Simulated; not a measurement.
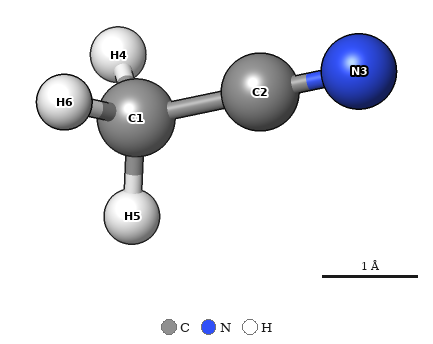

Fig. 1: The structure as given in the input (ball-and-stick view, seen at a tilt; atoms are numbered from 1 in the order of the input). Bond lengths as drawn: C–C 1.44 Å, C–H 1.09 Å and C–N 1.15 Å.

## Single-point calculation, with input and output: C₂H₃N

- system: C₂H₃N
- method: RKS HSE06 (plane-wave form)-D4/def2-TZVPPD

The geometry comes from this level: PBE0-D4/def2-TZVP.

## Input file
```yaml
crystal:
  periodic: [false, false, false]
  atoms:
    - {symbol: C, position_ang: [1.071398, -0.188723, 0.045723]}
    - {symbol: C, position_ang: [-0.344845, 0.060332, -0.012221]}
    - {symbol: N, position_ang: [-1.471974, 0.258596, -0.059354]}
    - {symbol: H, position_ang: [1.317587, -1.042598, -0.588747]}
    - {symbol: H, position_ang: [1.611232, 0.692815, -0.306034]}
    - {symbol: H, position_ang: [1.362007, -0.405672, 1.075627]}
basis:
  gaussian: {orbitals: "def2-TZVPPD.json"}
hamiltonian: {xc: hse06, dispersion: d4}
```

Machine: 4 threads of Intel Xeon @ 2.90GHz, 31 GiB of memory available, shared host.

Launch command:
```bash
dft run in.yaml --threads 4 --pin off --events-out ev --progress --plain --max-ram 9574MiB
```

## What the program printed
```
Functional definition: HSE06
  name "HSE06"
  cite "Heyd, Scuseria & Ernzerhof, J. Chem. Phys. 118, 8207 (2003) doi:10.1063/1.1564060"
  cite "Krukau, Vydrov, Izmaylov & Scuseria, J. Chem. Phys. 125, 224106 (2006) doi:10.1063/1.2404663"
  cite "Heyd & Scuseria, J. Chem. Phys. 120, 7274 (2004) doi:10.1063/1.1668634"
  cite "Ernzerhof & Perdew, J. Chem. Phys. 109, 3313 (1998) doi:10.1063/1.476928"
  cite "Perdew, Burke & Ernzerhof, Phys. Rev. Lett. 77, 3865 (1996) doi:10.1103/PhysRevLett.77.3865"
  parent pbe
  parameter a = 0.25
  parameter omega = 0.11/bohr
  # The whole range is PBE's own exchange, as in plane waves. The composition of these papers is wPBEh.
  exchange = pbe_x - a*pbe_x_sr(omega) + a*exact_x_sr(omega)
  correlation = pbe_c
704 factors; their error is unknown
70 factors; integrals over basis functions are off by at most 4.3e-6 eV
mean field evaluation 1: about -3603.5782 eV, gradient 5.1e1 eV
mean field evaluation 2: about -3600.2325 eV, gradient 6.2e1 eV
mean field evaluation 4: about -3609.1777 eV, gradient 2.1e0 eV
mean field evaluation 8: about -3609.1864 eV, gradient 3.1e-2 eV
mean field evaluation 16: about -3609.1855 eV, gradient 2.5e-5 eV
mean field -3609.18550108 eV, -132.6351207710 hartree, gradient 2.5e-5 eV, S^2 0.000000; 0 other end points of the search recorded, 0 dependent functions left out
reference -3609.18553461 eV, -132.6351220029 hartree; 11, 11 occupied and 151, 151 virtual orbitals, 704 factors
Total energy: -3609.23415481 eV, -132.6369087626 hartree
```

## Results in brief

```json
{"quantity": "outcome", "value": "converged"}
{"quantity": "total energy", "value": "−3609.2342 eV"}
{"quantity": "mean-field energy", "value": "−3609.1855 eV"}
{"quantity": "dispersion energy", "value": "−0.0486 eV"}
{"quantity": "SCF solution under orbital rotations", "value": "stable"}
{"quantity": "wall time", "value": "1.2 s (CPU time 3.7 s)"}
{"quantity": "peak memory", "value": "0.43 GiB"}
```
